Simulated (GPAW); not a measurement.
# BaF2 (Frankdicksonite): G0W0 with GPAW, start to end

Wanted: ground state, empty states, screening and self-energy for BaF2 (Frankdicksonite).

Main program and level: GPAW 26.7.0; PBE and many-body steps on it, plane waves.

### 1. The structure

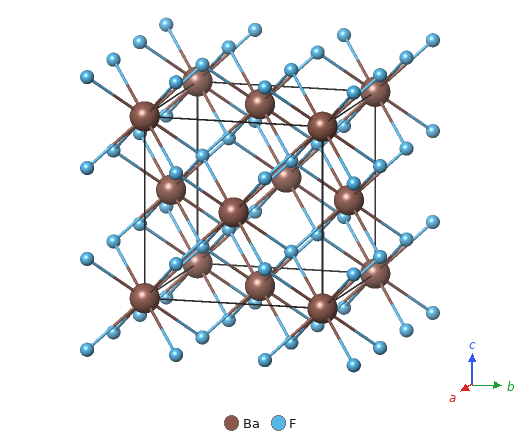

The cell as given, slightly off an axis (barium brown, fluorine blue). This picture shows the conventional cell, with its axes. Some periodic images of atoms are drawn too.

The cell and positions come from the Crystallography Open Database and are kept as given unless a step says otherwise. Spin-orbit coupling is left out unless a step names it.

### 2. Ground state

This step: GPAW 26.7.0; DFT, PBE, plane waves, PAW.

The ground-state density comes first.

Input file run.py:

```python
import json
import numpy as np
from gpaw.mpi import world
from ase import Atoms
from gpaw import GPAW, PW, FermiDirac

atoms = Atoms(['Ba', 'F', 'F'],
    cell=[[0.0000000000, 3.1000500000, 3.1000500000],
      [3.1000500000, 0.0000000000, 3.1000500000],
      [3.1000500000, 3.1000500000, 0.0000000000]],
    scaled_positions=[[0.0000000000, 0.0000000000, 0.0000000000],
      [0.2500000000, 0.2500000000, 0.2500000000],
      [0.7500000000, 0.7500000000, 0.7500000000]],
    pbc=(True, True, True))
calc = GPAW(mode=PW(600),
    xc='PBE',
    kpts={'size': (6, 6, 6), 'gamma': True},
    occupations=FermiDirac(0.001),
    nbands=-7,
    convergence={'density': 1e-6, 'bands': -3},
    maxiter=100,
    txt='gs.txt')
atoms.calc = calc
res = {'energy': atoms.get_potential_energy()}
kpts = calc.get_ibz_k_points()
res['kpts'] = kpts
res['eigenvalues'] = [calc.get_eigenvalues(kpt=k) for k in range(len(kpts))]
res['n_electrons'] = calc.get_number_of_electrons()
calc.write('gs.gpw')

if world.rank == 0:
    with open('result.json', 'w') as f:
        json.dump(res, f, default=lambda x: x.tolist())
```

Started as:

```
mpirun -n 4 gpaw python run.py
```

Numbers of over 12 decimals in the logs are rounded to 6 here.

Log:

```text
__  _  _
 | _ |_)|_||  |
 |__||  | ||/\| - 26.7.0

Input parameters:
  mode=PW(ecut=600.0),
  convergence={'density': 1e-06, 'bands': -3},
  kpts=MonkhorstPack(size=(6, 6, 6), gamma=True),
  maxiter=100,
  nbands=-7,
  occupations=Occupations(name='fermi-dirac', width=0.001, fixmagmom=False),
  xc=XC(name='PBE')
  [... matrices ...]
Diagonalizing LCAO Hamiltonian
Converting LCAO to pw mode

                     F

            F

       Ba

Atoms  # Å, Bohr magnetons
|   | symbol |        x |        y |        z |    initial magnetic moments |
| 0 |     Ba | 0.000000 | 0.000000 | 0.000000 | ( 0.0000,  0.0000,  0.0000) |
| 1 |      F | 1.550025 | 1.550025 | 1.550025 | ( 0.0000,  0.0000,  0.0000) |
| 2 |      F | 4.650075 | 4.650075 | 4.650075 | ( 0.0000,  0.0000,  0.0000) |

Unit cell  # Å
| periodic |        x |        y |        z |  lengths |    angles |
|      yes | 0.000000 | 3.100050 | 3.100050 | 4.384133 | 60.000000 |
|      yes | 3.100050 | 0.000000 | 3.100050 | 4.384133 | 60.000000 |
|      yes | 3.100050 | 3.100050 | 0.000000 | 4.384133 | 60.000000 |

Number of symmetries: 48
Symmetry operations  # r_c * U_cc + t_c -> r_c
|    | kind |            matrix            |
|  0 |  σ   |  1, 0, 0,  1, 0,-1,  1,-1, 0 |
|  1 |  C2  |  1, 0, 0,  1,-1, 0,  1, 0,-1 |
|  2 |  E   |  1, 0, 0,  0, 1, 0,  0, 0, 1 |
|  3 |  σ   |  1, 0, 0,  0, 0, 1,  0, 1, 0 |
|  4 |  C4  |  1, 0,-1,  1, 0, 0,  1,-1, 0 |
|  5 |  S6  |  1, 0,-1,  1,-1, 0,  1, 0, 0 |
|  6 |  σ   |  1, 0,-1,  0, 1,-1,  0, 0,-1 |
|  7 |  C3  |  1, 0,-1,  0, 0,-1,  0, 1,-1 |
|  8 |  S6  |  1,-1, 0,  1, 0, 0,  1, 0,-1 |
|  9 |  C4  |  1,-1, 0,  1, 0,-1,  1, 0, 0 |
| 10 |  C3  |  1,-1, 0,  0,-1, 1,  0,-1, 0 |
| 11 |  σ   |  1,-1, 0,  0,-1, 0,  0,-1, 1 |
| 12 |  σ   |  0, 1, 0,  1, 0, 0,  0, 0, 1 |
| 13 |  C4  |  0, 1, 0,  0, 1,-1, -1, 1, 0 |
| 14 |  C3  |  0, 1, 0,  0, 0, 1,  1, 0, 0 |
| 15 |  S6  |  0, 1, 0, -1, 1, 0,  0, 1,-1 |
| 16 |  C2  |  0, 1,-1,  1, 0,-1,  0, 0,-1 |
| 17 |  σ   |  0, 1,-1,  0, 1, 0, -1, 1, 0 |
| 18 |  S4  |  0, 1,-1,  0, 0,-1,  1, 0,-1 |
| 19 |  C4  |  0, 1,-1, -1, 1, 0,  0, 1, 0 |
| 20 |  C3  |  0, 0, 1,  1, 0, 0,  0, 1, 0 |
| 21 |  σ   |  0, 0, 1,  0, 1, 0,  1, 0, 0 |
| 22 |  S6  |  0, 0, 1,  0,-1, 1, -1, 0, 1 |
| 23 |  C4  |  0, 0, 1, -1, 0, 1,  0,-1, 1 |
| 24 |  S4  |  0, 0,-1,  1, 0,-1,  0, 1,-1 |
| 25 |  C3  |  0, 0,-1,  0, 1,-1,  1, 0,-1 |
| 26 |  C2  |  0, 0,-1,  0,-1, 0, -1, 0, 0 |
| 27 |  S6  |  0, 0,-1, -1, 0, 0,  0,-1, 0 |
| 28 |  S4  |  0,-1, 1,  1,-1, 0,  0,-1, 0 |
| 29 |  C4  |  0,-1, 1,  0, 0, 1, -1, 0, 1 |
| 30 |  C2  |  0,-1, 1,  0,-1, 0,  1,-1, 0 |
| 31 |  σ   |  0,-1, 1, -1, 0, 1,  0, 0, 1 |
| 32 |  C3  |  0,-1, 0,  1,-1, 0,  0,-1, 1 |
| 33 |  S6  |  0,-1, 0,  0, 0,-1, -1, 0, 0 |
| 34 |  S4  |  0,-1, 0,  0,-1, 1,  1,-1, 0 |
| 35 |  C2  |  0,-1, 0, -1, 0, 0,  0, 0,-1 |
| 36 |  C2  | -1, 1, 0,  0, 1, 0,  0, 1,-1 |
| 37 |  S6  | -1, 1, 0,  0, 1,-1,  0, 1, 0 |
| 38 |  S4  | -1, 1, 0, -1, 0, 1, -1, 0, 0 |
| 39 |  C3  | -1, 1, 0, -1, 0, 0, -1, 0, 1 |
| 40 |  S6  | -1, 0, 1,  0, 0, 1,  0,-1, 1 |
| 41 |  C2  | -1, 0, 1,  0,-1, 1,  0, 0, 1 |
| 42 |  C3  | -1, 0, 1, -1, 1, 0, -1, 0, 0 |
| 43 |  S4  | -1, 0, 1, -1, 0, 0, -1, 1, 0 |
| 44 |  C2  | -1, 0, 0,  0, 0,-1,  0,-1, 0 |
| 45 |  i   | -1, 0, 0,  0,-1, 0,  0, 0,-1 |
| 46 |  σ   | -1, 0, 0, -1, 1, 0, -1, 0, 1 |
| 47 |  C2  | -1, 0, 0, -1, 0, 1, -1, 1, 0 |

BZ-sampling:
  Number of BZ points: 216
  Number of IBZ points: 16

  Monkhorst-Pack size: [6, 6, 6]
  Monkhorst-Pack shift: [0.083333, 0.083333, 0.083333]

K-points  # in reciprocal-cell coordinates
|     |                                coordinates |     weight |
|   0 | (  0.00000000,   0.00000000,   0.00000000) | 0.00462963 |
|   1 | (  0.16666667,   0.16666667,   0.00000000) | 0.02777778 |
|   2 | (  0.16666667,   0.16666667,   0.16666667) | 0.03703704 |
|   3 | (  0.33333333,   0.16666667,   0.16666667) | 0.05555556 |
|   4 | (  0.33333333,   0.33333333,  -0.33333333) | 0.05555556 |
|   5 | (  0.33333333,   0.33333333,   0.00000000) | 0.02777778 |
|   6 | (  0.33333333,   0.33333333,   0.16666667) | 0.11111111 |
|   7 | (  0.33333333,   0.33333333,   0.33333333) | 0.03703704 |
|   8 | (  0.50000000,   0.33333333,  -0.33333333) | 0.11111111 |
|   9 | (  0.50000000,   0.33333333,  -0.16666667) | 0.05555556 |
| ... |                                            |            |
|  15 | (  0.50000000,   0.50000000,   0.50000000) | 0.01851852 |

Plane wave coefficients: 2012
Cutoff: 600.0 eV

Spin-components: 1 (collinear spins)
Bands:           19
Projectors:      16
Spin-degeneracy: 2
Datatype:        complex128

  Storage: CPU
  Wave functions: 9_674_496 bytes (2_418_624 per core)
  Projectors: 11_711_232 bytes (2_927_808 per core)
  [... matrices ...]
Parallelization:
  kpt:    4
  domain: 1
  band:   1

Density:
  Valence electrons: 24.0
  Components: 1
  Grid points: [25 25 25]
  Charge: 0.0  # |e|

Potential:
  Grid points: [25 25 25]

species:
  Ba:
    name:    Barium
    Z:       56.0
    valence: 10
    core:    46
    charge:  0.0  # [|e|]
    compensation charges:
      type: gauss
      rc: 0.37  # [Å]
      lmax: 2
    cutoffs:
      filter: 2.06  # [Å]
      core: 2.33  # [Å]
    projectors
    | kind |    occ | energy [eV] | rcut [Å] |
    |   5s |  2.000 |     -33.644 |    1.164 |
    |   6s |  2.000 |      -3.229 |    1.164 |
    |   5p |  6.000 |     -18.744 |    1.164 |
    |    p |        |       0.000 |    1.164 |
    |    d |        |       0.000 |    1.164 |
    |    d |        |      27.211 |    1.164 |

    Using partial waves for Ba as LCAO basis

  F:
    name:    Fluorine
    Z:       9.0
    valence: 7
    core:    2
    charge:  0.0  # [|e|]
    compensation charges:
      type: gauss
      rc: 0.20  # [Å]
      lmax: 2
    cutoffs:
      filter: 1.14  # [Å]
      core: 0.74  # [Å]
    projectors
    | kind |    occ | energy [eV] | rcut [Å] |
    |   2s |  2.000 |     -29.898 |    0.635 |
    |   2p |  5.000 |     -11.110 |    0.635 |
    |    s |        |      -2.687 |    0.635 |
    |    p |        |      16.102 |    0.635 |
    |    d |        |       0.000 |    0.635 |

    Using partial waves for F as LCAO basis

Reference energy: -226706.004082  # eV

eigensolver:
  PPCG
  Converge bands: -3
  niter=2

density mixing:
  MSR1-Mixer
  Pratt-step length: 0.05
  Maximum mixing coefficient: 0.75
  Old densities: 10
  SVD Regularization: 0.005
  Good broyden scale: 1.0
  Trust region scale: 1.0
  Backstep threshold: 4.0
  History deletion threshold: 6.0
  Fourier metric: weight=20.0, sigma=0.015

occupation numbers:
  Fermi-Dirac:
    width: 0.0010  # eV

poisson solver:
  ecut: 4800.0  # eV

xc functional:
  name: PBE with 2 nearest neighbor stencil

Initialization done in: 1.335 s

convergence criteria:
- Maximum integral of absolute [dens]ity change: 1e-06 electrons / valence electron
- Maximum [total energy] change in last 3 cyles: 0.0005 eV / valence electron
- Maximum integral of absolute [eigenst]ate change: 4e-08 eV^2 / valence electron
maximum number of iterations: 100

SCF iterations
|iter     |     time |      energy | eigst |  dens |
|iter:   1|  |  -17.828784 | +1.96 |       |
|iter:   2|  |  -17.586525 | +0.49 | -1.11 |
|iter:   3|  |  -16.920209 | -0.05 | -1.16 |
|iter:   4|  |  -16.939365 | -1.50 | -1.53 |
|iter:   5|  |  -16.960306 | -2.26 | -1.79 |
|iter:   6|  |  -16.960569 | -3.89 | -2.74 |
|iter:   7|  |  -16.960624c| -4.92 | -3.14 |
|iter:   8|  |  -16.960624c| -5.93 | -3.89 |
|iter:   9|  |  -16.960625c| -7.16 | -4.81 |
|iter:  10|  |  -16.960625c| -8.13c| -5.31 |
|iter:  11|  |  -16.960625c| -8.66c| -6.63c|

Converged in 11 steps
SCF loop duration: 2.397 s (0.218 s/step)
Energy contributions relative to reference atoms: (reference = -226706.004082)
  [... matrices ...]
Energy contributions:
  Kinetic:          22.597416
  Coulomb:         -21.498179
  Zero:              0.382235
  External:          0.000000
  Xc:              -18.442096
  Entropy:          -0.000000
  Spinorbit:         0.000000
  ----------------------------
  Free energy:     -16.960625
  Extrapolated:    -16.960625

dipole moment: (-37.506738, -37.506738, -37.506738)  # |e|*Ang

Fermi level: 4.035
Eigenvalues  # (at kpt = [0.000, 0.000, 0.000])
| band index |      eig [eV] | occ [0-2] |
|          0 |       -21.200 |     2.000 |
|        ... |               |           |
|          4 |        -6.062 |     2.000 |
|          5 |        -6.062 |     2.000 |
|          6 |         0.356 |     2.000 |
|          7 |         0.356 |     2.000 |
|          8 |         0.356 |     2.000 |
|          9 |         1.764 |     2.000 |
|         10 |         1.765 |     2.000 |
|         11 |         1.765 |     2.000 |
|         12 |         8.630 |     0.000 |
|         13 |        11.054 |     0.000 |
|         14 |        11.054 |     0.000 |
|         15 |        13.264 |     0.000 |
|         16 |        13.264 |     0.000 |
|         17 |        13.264 |     0.000 |
|         18 |        17.177 |     0.000 |

Gap: 6.797 eV
Transition (v -> c):
  (s=0, k=3, n=11, [0.33, 0.17, 0.17]) -> (s=0, k=0, n=12, [0.00, 0.00, 0.00])
Direct/indirect transitions are different
Direct gap: 6.865 eV
Transition at: (s=0, k=0, n=11, [0.00, 0.00, 0.00])
# Writing to gs.gpw (mode='')
  [... matrices ...]
```

The job ended after 5.5 s (4 MPI ranks of Intel Xeon Platinum 8488C (Sapphire Rapids), shared host; peak memory 0.69 GiB).

This step gave:

| Property | Result |
| --- | --- |
| total energy | -16.96 eV |
| gap | 6.797 eV |
| k of the valence top | 0.3333, 0.1667, 0.1667 |
| k of the conduction bottom | 0, 0, 0 |
| least direct gap | 6.865 eV |

The gap is indirect, with the least direct gap 0.07 eV higher.

### 3. Empty states on the mesh, 4×4×4 mesh, 713 bands

The sums over transitions need many empty states on a uniform mesh; this step solves for them.

Input file run.py:

```python
import json
import numpy as np
from gpaw.mpi import world
from gpaw import GPAW

calc = GPAW('gs.gpw').fixed_density(kpts={'size': (4, 4, 4), 'gamma': True},
    parallel={'domain': 1, 'band': 1},
    txt='nscf.txt')
calc.diagonalize_full_hamiltonian(nbands=713)
calc.write('full.gpw', mode='all')
res = {}
kpts = calc.get_ibz_k_points()
res['kpts'] = kpts
res['eigenvalues'] = [calc.get_eigenvalues(kpt=k) for k in range(len(kpts))]
res['n_electrons'] = calc.get_number_of_electrons()

if world.rank == 0:
    with open('result.json', 'w') as f:
        json.dump(res, f, default=lambda x: x.tolist())
```

Started as:

```
mpirun -n 4 gpaw python run.py
```

Log:

```text
Diagonalizing LCAO Hamiltonian
Converting LCAO to pw mode
convergence criteria:
- Maximum integral of absolute [eigenst]ate change: 4e-08 eV^2 / valence electron
maximum number of iterations: 100

SCF iterations
|iter     |     time |      energy | eigst |  dens |
|iter:   1|  |             | +2.12 |       |
|iter:   2|  |             | +0.83 |       |
|iter:   3|  |             | +0.07 |       |
[...]
|iter:   9|  |             | -6.14 |       |
|iter:  10|  |             | -7.05 |       |
|iter:  11|  |             | -7.97c|       |
SCF steps: 11
  __  _  _
 | _ |_)|_||  |
 |__||  | ||/\| - 26.7.0

Input parameters:
  mode=PW(ecut=600.0),
  convergence={'density': 1e-06, 'bands': -3},
  gpts=array([25, 25, 25]),
  kpts=MonkhorstPack(size=(4, 4, 4), gamma=True),
  maxiter=100,
  nbands=19,
  occupations=Occupations(name='fermi-dirac', width=0.001, fixmagmom=False),
  parallel={'domain': 1, 'band': 1},
  xc=XC(name='PBE')
Matrix size: 1996x1996
# Writing to full.gpw (mode='all')
  [... matrices ...]

timing:  # [seconds]
  Total: 13.323  # ━━━━━━━━━━━━━━━━━━━━━━━━━━━━━━━━━━━━━━━━━━━━━━━━━━━━━━━━━━
```

Elapsed: 17 s, on 4 MPI ranks; peak memory 2.1 GiB; 68 s of CPU time.

Numbers from this step:

```yaml
gap: 6.783 eV
k_of_the_valence_top: 0.5, 0.25, 0.25
k_of_the_conduction_bottom: 0, 0, 0
least_direct_gap: 6.865 eV
k_points_computed: 8
lowest_point_of_the_top_converged_band_above_the_valence_top: 291.5863 eV
```

On this mesh the gap is 6.783 eV.

### 4. Screening and self-energy, 4×4×4 mesh, 326 bands, screening to 180 eV

G0W0 replaces the xc potential by the self-energy, built once from these orbitals. Only a window of levels is corrected, while the sums run over the empty bands that the input names.

This step: G0W0 on PBE, plane waves, PAW.

Input file run.py:

```python
import json
import numpy as np
from gpaw.mpi import world
from gpaw.response.g0w0 import G0W0

gw = G0W0('full.gpw',
    filename='gw',
    kpts=[0, 4],
    bands=(10, 14),
    ecut=180,
    nbands=326,
    integrate_gamma='WS',
    ppa=True)
gw.calculate()
res = {mode: {k: v for k, v in r.items() if k != 'sigma_eskwn'}
       for mode, r in gw.all_results.items()}

if world.rank == 0:
    with open('result.json', 'w') as f:
        json.dump(res, f, default=lambda x: x.tolist())
```

Started as:

```
mpirun -n 4 gpaw python run.py
```

Log:

```text
Using integrator: PointIntegrator
FrequencyGridDescriptor(from 0.000+0.000j to 0.000+27.211j eV, 2 points)
Nonperiodic BCs:  [False False False]
Using integrator: PointIntegrator
FrequencyGridDescriptor(from 0.000+0.000j to 0.000+27.211j eV, 2 points)
Nonperiodic BCs:  [False False False]
  ___  _ _ _
 |   || | | |
 | | || | | |
 |__ ||_____|
 |___|

BZ k-points: Symmetries present (total): 48

  [... matrices ...]
64 k-points: 4 x 4 x 4 Monkhorst-Pack grid + [1/8,1/8,1/8]
8 k-points in the irreducible part of the Brillouin zone
       k-points in crystal coordinates                weights
   0:     0.00000000    0.00000000    0.00000000          1/64
   1:     0.25000000    0.25000000    0.00000000          6/64
   2:     0.25000000    0.25000000    0.25000000          8/64
   3:     0.50000000    0.25000000   -0.25000000          6/64
   4:     0.50000000    0.25000000    0.25000000         12/64
   5:     0.50000000    0.50000000    0.00000000          3/64
   6:     0.50000000    0.50000000    0.25000000         24/64
   7:     0.50000000    0.50000000    0.50000000          4/64

Distributing spins, k-points and bands (1 x 2 x 4) over 4 processes
Number of blocks: 1

Quasi particle states:
k-points (IBZ indices): [0, 4]
Band range: (10, 14)
  [... matrices ...]
Computational parameters:
Plane wave cut-off: 180 eV
Number of bands: 326
Coulomb cutoff: None
Broadening: 0.1 eV

fxc modes: GW
Kernel: RPA
Using Godby-Needs plasmon-pole approximation:
  Fitting energy: i*E0, E0 = 1.000 Hartree
Summing all q:

Calculating screened Coulomb potential
No Coulomb truncation
FrequencyGridDescriptor(from 0.000+0.000j to 0.000+27.211j eV, 2 points)
Removing empty qpoint cache files...

Calculating chi0 body with:
    Ground state adapter containing:
    Number of spins: 1
    Number of kpoints: 64
    Number of irreducible kpoints: 8
    Number of completely occupied states: 12
    Number of partially occupied states: 12
    Occupied states memory: 2.861023 M / cpu

    Linear response parametrization:
    q_c: [0.0, 0.0, 0.0]
    Number of frequency points: 2
    Planewave cutoff: 180.0
    Number of bands: 326
    Number of planewaves: 331
    Broadening (eta): 1e-06
    comm.size: 4
    kncomm.size: 4
    blockcomm.size: 1

    Memory estimate of potentially large arrays:
        chi0_wGG: 3.343536 M / cpu
Integrating chi0 body.

Symmetries of q_c:
    Direct symmetries (Uq -> q): 48
    Indirect symmetries (TUq -> q): 0
In total 48 allowed symmetries.

  [... matrices ...]
8 groups of equivalent kpoints. 87.5% reduction.

Integral kind: response function
Integrating chi0 head and wings.

Symmetries of q_c:
    Direct symmetries (Uq -> q): 48
    Indirect symmetries (TUq -> q): 0
In total 48 allowed symmetries.

  [... matrices ...]
8 groups of equivalent kpoints. 87.5% reduction.

Integral kind: response function wings

Calculating chi0 body with:
    Ground state adapter containing:
    Number of spins: 1
    Number of kpoints: 64
    Number of irreducible kpoints: 8
    Number of completely occupied states: 12
    Number of partially occupied states: 12
    Occupied states memory: 2.861023 M / cpu

[... the further q-points ...]

Results:
f:      Occupation numbers
eps:     KS-eigenvalues [eV]
vxc:     KS vxc [eV]
exx:     Exact exchange [eV]
sigma:   Self-energies [eV]
dsigma:  Self-energy derivatives
Z:       Renormalization factors
qp:      QP-energies [eV]

k-point 0 (0): (0.000, 0.000, 0.000)                GW
band       f     eps     vxc     exx   sigma  dsigma       Z      qp
                                                                   GW
  10   1.000   1.765 -23.265 -30.716   4.940  -0.264   0.791  -0.221
  11   1.000   1.765 -23.265 -30.716   4.940  -0.264   0.791  -0.221
  12   0.000   8.630  -8.654  -4.777  -3.077  -0.122   0.891   9.343
  13   0.000  11.054 -11.564  -6.287  -3.552  -0.139   0.878  12.568

k-point 1 (4): (0.500, 0.250, 0.250)                GW
band       f     eps     vxc     exx   sigma  dsigma       Z      qp
                                                                   GW
  10   1.000   1.521 -22.599 -29.894   4.727  -0.260   0.794  -0.517
  11   1.000   1.847 -23.589 -30.969   4.907  -0.263   0.792  -0.110
  12   0.000  10.046  -9.883  -5.646  -3.079  -0.134   0.882  11.067
  13   0.000  11.043 -12.045  -6.929  -3.384  -0.144   0.874  12.557
```

It took 3.2 min on 4 MPI ranks; peak memory 1.7 GiB.

Numbers from this step:

```yaml
g0w0_gap_on_the_points_computed: 9.452 eV
least_direct_g0w0_gap_on_the_computed_points: 9.564 eV
z_at_the_valence_top: 0.7916
z_at_the_conduction_bottom: 0.8910
starting_gap_on_the_mesh: 6.783 eV
k_of_the_valence_top: 0.5, 0.25, 0.25
k_of_the_conduction_bottom: 0, 0, 0
```

The gap on the mesh goes from 6.78 eV to 9.45 eV, a correction of +2.67 eV.

Limits: finite bands, cutoff and mesh; no spin-orbit coupling. v1 is the top filled band, c1 the lowest empty one. Levels before and after the correction, in eV, zero at the valence-band top of each column:

|  | conduction bottom | valence top |
| --- | --- | --- |
| Kohn-Sham | 6.78 | 0.00 |
| G0W0 | 9.45 | 0.00 |

|  | level | energy (eV) |
| --- | --- | --- |
| Kohn-Sham | Γ v2-v1 | -0.082 |
| Kohn-Sham | Γ c1 | 6.783 |
| Kohn-Sham | Γ c2 | 9.207 |
| Kohn-Sham | (0.5 0.25 0.25) v2 | -0.326 |
| Kohn-Sham | (0.5 0.25 0.25) v1 | 0.000 |
| Kohn-Sham | (0.5 0.25 0.25) c1 | 8.199 |
| Kohn-Sham | (0.5 0.25 0.25) c2 | 9.196 |
| G0W0 | Γ v2-v1 | -0.111 |
| G0W0 | Γ c1 | 9.453 |
| G0W0 | Γ c2 | 12.678 |
| G0W0 | (0.5 0.25 0.25) v2 | -0.407 |
| G0W0 | (0.5 0.25 0.25) v1 | 0.000 |
| G0W0 | (0.5 0.25 0.25) c1 | 11.177 |
| G0W0 | (0.5 0.25 0.25) c2 | 12.667 |

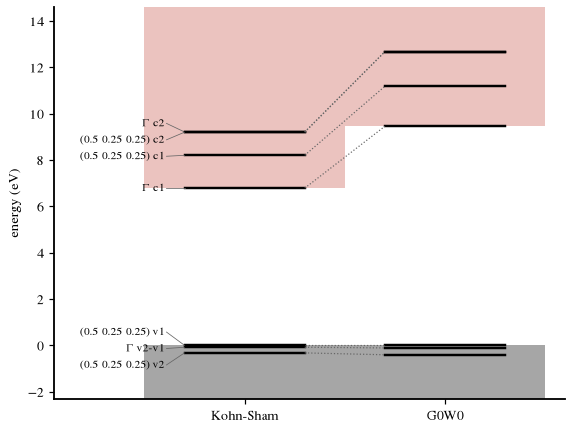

Levels before and after the correction. Shaded: valence and conduction bands.

### 5. Where the time went

Times are wall times on 4 MPI ranks of Intel Xeon Platinum 8488C (Sapphire Rapids), shared host, good to a factor of about two.

| step | time | share | memory (GiB) |
| --- | --- | --- | --- |
| ground state | 5.5 s | 3 % | 0.69 |
| empty states on the mesh | 17 s | 8 % | 2.1 |
| screening and self-energy | 3.2 min | 89 % | 1.7 |

### 6. Outcome

- PBE gap: 6.80 eV, indirect
- G0W0 gap on the mesh: 9.45 eV
- GW settings: 4×4×4 mesh, 326 bands, screening to 180 eV, Godby-Needs plasmon pole
- known limits: not at the basis limit; no spin-orbit coupling

**Reading.** G0W0 moves the gap on the mesh from 6.78 eV to 9.45 eV (+2.67 eV), with Z of 0.79 and 0.89 at the edges. Only 2 of the mesh's irreducible points were corrected, so a valley elsewhere could overtake. The dearest step here is «screening and self-energy». Bands and cutoff are finite, so the gap is not at the basis limit. The miss can reach some tenths of an eV and take either sign; the mesh is an error of its own. These stock PAW sets were not made for GW. In the G0W0 run levels were corrected at 2 k points alone, so a gap called «on the mesh» is the least over those, and an edge elsewhere would be missed. The many-body steps are scalar-relativistic: spin-orbit coupling is not in them.

[Paths, hosts, dates, memory and timing lines, banners, echoed tables and standing remarks are left out of the program output.]

[Logs are printed without paths, hosts, clocks, repeated set-up lines and the standing remarks that a program may print on its own settings, such as how far it seeks lower states.]

[Runs of the session that timed out or met a known fault of the program may be left out.]

[Hosts, paths, dates, database ids (printed as entryN), source tags and the programs' standing remarks are cut or masked in the printed files.]
